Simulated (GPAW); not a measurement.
# XANES of GaP at the P K edge

GaP in the trigonal space group R3̄m, with a = 3.886 Å and c = 19.292 Å. The absorbing P atom has one P at 2.21 Å and three Ga at 2.40 Å as nearest neighbours. The P K edge was computed with LDA in GPAW, from dipole transitions into the empty bands. One of the 12 atoms of the repeated cell carries a full core hole. Each line is drawn as a Gaussian of 0.9 eV full width that widens to 3.5 eV at 25 eV.

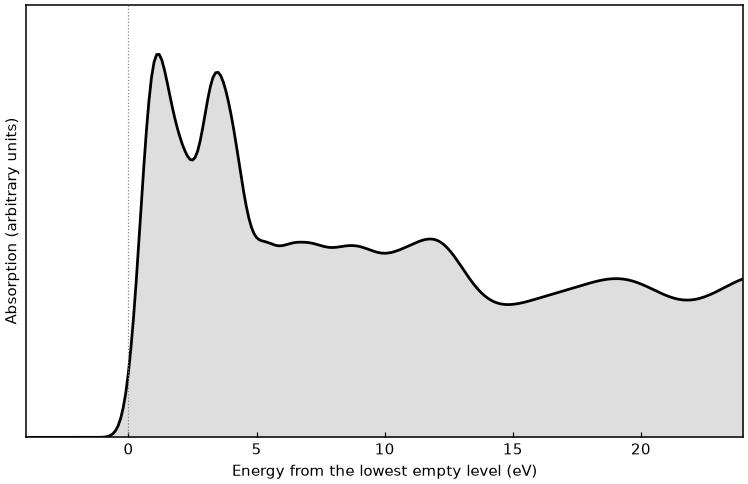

The curve peaks 1.2 eV above the lowest empty level; further maxima stand at 3.5 eV, 11.8 eV and 19.0 eV (95 %, 52 % and 41 % of its height). The cell is small for a core hole: its images are 6.7 Å away. This is not the usual form of GaP, which has the space group F4̄3m.

Wall times of the underlying runs (GPAW, LDA, GaP, cutoff 430 eV), all on 4 MPI ranks of Intel Xeon 6975P-C (Granite Rapids), shared host:

| run | atoms | k-mesh | spectrum's k-mesh | empty bands | core hole | wall time |
| --- | --- | --- | --- | --- | --- | --- |
| SCF | 4 | 8×8×8 | – | – | – | 27 s |
| core-level spectrum | 12 | 3×3×3 | 5×5×4 | 153 | FCH | 2.1 min |
